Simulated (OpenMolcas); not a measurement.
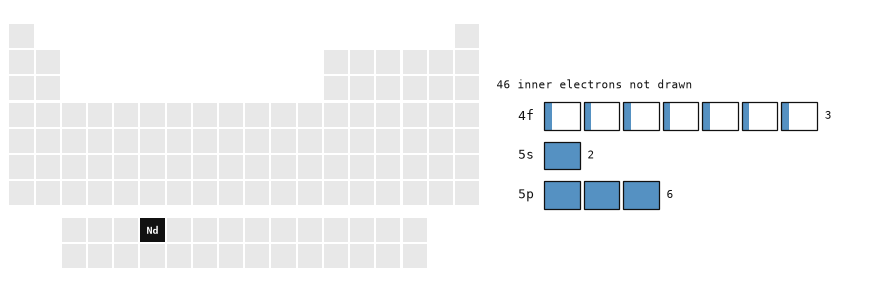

Left, the place of neodymium in the periodic table; right, the outer shells of the leading configuration of the lowest level: a box for each of the 2l + 1 orbitals, shaded by the share of the shell that is filled, with the electron count at the right.

## Multiconfigurational calculation for Nd³⁺ (part 1 of 2)

System: Nd³⁺, among 8 point charges of −1.5 e at 2.76 Å, hexagonal bipyramid (D6h), axial distortion 1.15, whose field is part of the energies.
Method: state-averaged CASSCF, active space 3 electrons in the shell 4f, basis ANO-RCC-VDZP, DKH2 scalar Hamiltonian, spin-orbit coupling by RASSI with atomic mean-field integrals (OpenMolcas).

### Input file
```
&GATEWAY
Coord
1

Nd 0.0 0.0 0.0
Basis=ANO-RCC-VDZP
Group=XYZ
NoMove
AngMom=0.0 0.0 0.0
AMFI
XField
4 Angstrom 0
2.760000 0.000000 0.000000 -1.500000
1.380000 2.390230 0.000000 -1.500000
1.380000 -2.390230 0.000000 -1.500000
0.000000 0.000000 3.174000 -1.500000
&SEWARD
&RASSCF
FileOrb=start.orb
Symmetry=2
Spin=4
nActEl=3 0 0
Inactive=15 12
Ras2=0 7
CIRoot=35 35 1
SDav=35
CIMx=300
Iter=120 100
PrWF=0.3
OrbListing=Nothing
MaxOrb=0
>>> COPY $Project.JobIph JOB001
&RASSCF
FileOrb=start.orb
Symmetry=2
Spin=2
nActEl=3 0 0
Inactive=15 12
Ras2=0 7
CIRoot=112 112 1
SDav=112
CIMx=300
Iter=120 100
PrWF=0.3
OrbListing=Nothing
MaxOrb=0
CIOnly
>>> COPY $Project.JobIph JOB002
&RASSI
NrOfJobIphs=2 35 89
1 2 3 4 5 6 7 8 9 10 11 12 13 14 15 16 17 18 19 20 21 22 23 24 25 26 27
28 29 30 31 32 33 34 35
1 2 3 4 5 6 7 8 9 10 11 12 13 14 15 16 17 18 19 20 21 22 23 24 25 26 27
28 29 30 31 32 33 34 35 36 37 38 39 40 41 42 43 44 45 46 47 48 49 50 51
52 53 54 55 56 57 58 59 60 61 62 63 64 65 66 67 68 69 70 71 72 73 74 75
76 77 78 79 80 81 82 83 84 85 86 87 88 89
IphNames
JOB001
JOB002
EJob
SpinOrbit
DIPRint=1.0
SOCoupling=1000.0
Subsets=2
Property=9
'ANGMOM' 1 'ANGMOM' 2 'ANGMOM' 3 'MLTPL  1' 1 'MLTPL  1' 2 'MLTPL  1' 3
'AMFI' 1 'AMFI' 2 'AMFI' 3
SOProperty=3
'ANGMOM' 1 'ANGMOM' 2 'ANGMOM' 3
```

The file start.orb holds starting orbitals from an earlier step. A driver script formed the levels outside the program, from RASSI's spin-orbit matrix and the active-space energies, averaged over the components of each term or state.

Command:
```bash
OMP_NUM_THREADS=1 MOLCAS_MEM=2252 MOLCAS_PROJECT=a pymolcas a.inp > a.log  # once for each step of the input, in one work folder
```

### Output (extracts)
```
--- SEWARD ---
Basis set label: ND.ANO-RCC...7S6P4D2F1G.

      Electronic valence basis set:
      ------------------
      Associated Effective Charge  60.000000 au
      Associated Actual Charge     60.000000 au
      Nuclear Model: Point charge

      Shell  nPrim  nBasis  Cartesian Spherical Contaminant
         s      25       7        X
         p      22       6        X
         d      15       4                 X
         f      11       2                 X
         g       4       1                 X
                  Relativistic Douglas-Kroll-Hess integrals:
                    - DKH order of Hamiltonian: 2
                    - DKH order of Properties : 0
                  Atomic mean-field integrals
--- RASSCF ---
Wave function specifications:
      -----------------------------

      Number of closed shell electrons          54
      Number of electrons in active shells       3
      Max number of holes in RAS1 space          0
      Max nr of electrons in RAS3 space          0
      Number of inactive orbitals               27
      Number of active orbitals                  7
      Number of secondary orbitals              34
      Spin quantum number                      1.5
      State symmetry                             2
Orbital specifications:
      -----------------------

      Symmetry species                           1   2
                                                ag  au
      Frozen orbitals                            0   0
      Inactive orbitals                         15  12
      Active orbitals                            0   7
      RAS1 orbitals                              0   0
      RAS2 orbitals                              0   7
      RAS3 orbitals                              0   0
      Secondary orbitals                        21  13
      Deleted orbitals                           0   0
      Number of basis functions                 36  32
      Number of CSFs                            35
      Number of root(s) required                35
      Iter CI   SX   CI       RASSCF       Energy    max ROT     max BLB   max BLB  Level Ln srch  Step   QN
          iter iter root      energy       change     param      element    value   shift minimum  type update
 Nr of preliminary CI iterations:   1
      Total energies have been shifted. Add                -9000.00 au
        1   1    8    0  -621.25695498    0.00E+00   8.61E-02   11  24 2 -2.13E-01*  0.28   0.00    SX    NO
        2   1    8    0  -621.34115797   -8.42E-02* -3.50E-02   14  27 1  6.74E-02*  0.54   0.00    SX    NO
        3   1    7    0  -621.34930970   -8.15E-03* -6.57E-03   11  24 2 -1.71E-02*  0.47   0.00    SX    NO
        4   1    7    0  -621.34997074   -6.61E-04* -3.08E-03   14  27 1  5.16E-03*  0.49   0.00    SX    NO
        5   1    7    0  -621.35003611   -6.54E-05* -4.59E-04   11  21 2  1.92E-03*  0.49   0.88    QN   YES
        6   1    5    0  -621.35004309   -6.98E-06*  2.14E-04   11  21 2  5.75E-04*  0.49   1.27    QN   YES
        7   1    5    0  -621.35004361   -5.26E-07* -4.19E-05   11  15 2 -9.51E-05   0.49   1.06    QN   YES
        8   1    4    0  -621.35004363   -1.41E-08*  2.69E-05   11  15 2 -3.90E-05   0.49   1.53    QN   YES
        9   1    4    0  -621.35004363   -3.07E-09   3.91E-06   11  21 2 -6.93E-06   0.49   1.06    QN   YES
      Convergence after  9 iterations
       10   1    4    0  -621.35004363   -9.28E-11   3.91E-06   12  25 2 -2.44E-06   0.49   1.06    QN   YES
      Natural orbitals and occupation numbers for root  1
      sym 2:   0.272048   0.681409   0.163306   0.793554   0.163306   0.681409   0.244967
      Natural orbitals and occupation numbers for root  2
      sym 2:   0.032050   0.800017   0.409875   0.427304   0.558093   0.572689   0.199973
      Natural orbitals and occupation numbers for root  3
      sym 2:   0.038217   0.771741   0.618041   0.604365   0.395632   0.228237   0.343767
::    RASSCF root number  1 Total energy:  -9621.41792726
::    RASSCF root number  2 Total energy:  -9621.41777805
::    RASSCF root number  3 Total energy:  -9621.41777805
::    RASSCF root number  4 Total energy:  -9621.41737894
::    RASSCF root number  5 Total energy:  -9621.41737894
::    RASSCF root number  6 Total energy:  -9621.41695976
::    RASSCF root number  7 Total energy:  -9621.41666988
::    RASSCF root number  8 Total energy:  -9621.41625854
::    RASSCF root number  9 Total energy:  -9621.41625854
::    RASSCF root number 10 Total energy:  -9621.41584172
::    RASSCF root number 11 Total energy:  -9621.41584172
::    RASSCF root number 12 Total energy:  -9621.41548449
::    RASSCF root number 13 Total energy:  -9621.41548219
::    RASSCF root number 14 Total energy:  -9621.35252422
::    RASSCF root number 15 Total energy:  -9621.35237994
::    RASSCF root number 16 Total energy:  -9621.35021193
::    RASSCF root number 17 Total energy:  -9621.35006772
::    RASSCF root number 18 Total energy:  -9621.35006772
::    RASSCF root number 19 Total energy:  -9621.34900042
::    RASSCF root number 20 Total energy:  -9621.34900042
::    RASSCF root number 21 Total energy:  -9621.34857502
::    RASSCF root number 22 Total energy:  -9621.31255035
::    RASSCF root number 23 Total energy:  -9621.31231709
::    RASSCF root number 24 Total energy:  -9621.31199379
::    RASSCF root number 25 Total energy:  -9621.31199379
::    RASSCF root number 26 Total energy:  -9621.31176602
::    RASSCF root number 27 Total energy:  -9621.31176602
::    RASSCF root number 28 Total energy:  -9621.31154026
::    RASSCF root number 29 Total energy:  -9621.31154026
::    RASSCF root number 30 Total energy:  -9621.31140182
--- RASSCF ---
Wave function specifications:
      -----------------------------

      Number of closed shell electrons          54
      Number of electrons in active shells       3
      Max number of holes in RAS1 space          0
      Max nr of electrons in RAS3 space          0
      Number of inactive orbitals               27
      Number of active orbitals                  7
      Number of secondary orbitals              34
      Spin quantum number                      0.5
      State symmetry                             2
Orbital specifications:
      -----------------------

      Symmetry species                           1   2
                                                ag  au
      Frozen orbitals                            0   0
      Inactive orbitals                         15  12
      Active orbitals                            0   7
      RAS1 orbitals                              0   0
      RAS2 orbitals                              0   7
      RAS3 orbitals                              0   0
      Secondary orbitals                        21  13
      Deleted orbitals                           0   0
      Number of basis functions                 36  32
      Number of CSFs                           112
      Number of root(s) required               112
      Iter CI   SX   CI       RASSCF       Energy    max ROT     max BLB   max BLB  Level Ln srch  Step   QN
          iter iter root      energy       change     param      element    value   shift minimum  type update
 Nr of preliminary CI iterations:   1
        1   1    0    0 -9621.24930319    0.00E+00   0.00E+00   14  27 2 -6.45E-03*  0.00   0.00    SX    NO
      Natural orbitals and occupation numbers for root  1
      sym 2:   0.380638   0.447388   0.462797   0.412595   0.462791   0.444432   0.389360
      Natural orbitals and occupation numbers for root  2
      sym 2:   0.380638   0.444432   0.462791   0.412595   0.462797   0.447388   0.389360
      Natural orbitals and occupation numbers for root  3
      sym 2:   0.420298   0.457712   0.428717   0.397909   0.428717   0.457712   0.408933
::    RASSCF root number  1 Total energy:  -9621.35141860
::    RASSCF root number  2 Total energy:  -9621.35141860
::    RASSCF root number  3 Total energy:  -9621.35127022
::    RASSCF root number  4 Total energy:  -9621.35121232
::    RASSCF root number  5 Total energy:  -9621.35121232
::    RASSCF root number  6 Total energy:  -9621.35107550
::    RASSCF root number  7 Total energy:  -9621.35107550
::    RASSCF root number  8 Total energy:  -9621.35103202
::    RASSCF root number  9 Total energy:  -9621.35103202
::    RASSCF root number 10 Total energy:  -9621.35097015
::    RASSCF root number 11 Total energy:  -9621.35095841
::    RASSCF root number 12 Total energy:  -9621.33117704
::    RASSCF root number 13 Total energy:  -9621.33117704
::    RASSCF root number 14 Total energy:  -9621.32982828
::    RASSCF root number 15 Total energy:  -9621.32980805
::    RASSCF root number 16 Total energy:  -9621.32891499
::    RASSCF root number 17 Total energy:  -9621.32891499
::    RASSCF root number 18 Total energy:  -9621.32841965
::    RASSCF root number 19 Total energy:  -9621.32841965
::    RASSCF root number 20 Total energy:  -9621.32826106
::    RASSCF root number 21 Total energy:  -9621.32062985
::    RASSCF root number 22 Total energy:  -9621.32042184
::    RASSCF root number 23 Total energy:  -9621.32042184
::    RASSCF root number 24 Total energy:  -9621.31983491
::    RASSCF root number 25 Total energy:  -9621.31983491
::    RASSCF root number 26 Total energy:  -9621.31897163
::    RASSCF root number 27 Total energy:  -9621.31892369
::    RASSCF root number 28 Total energy:  -9621.31783457
::    RASSCF root number 29 Total energy:  -9621.31783457
::    RASSCF root number 30 Total energy:  -9621.31656031
```

(Continued in part 2.) Outcome of the run: converged.

Run time: the OpenMolcas run behind this took 32 s of wall time on one thread of Arm Neoverse V1. The host was shared with other jobs.
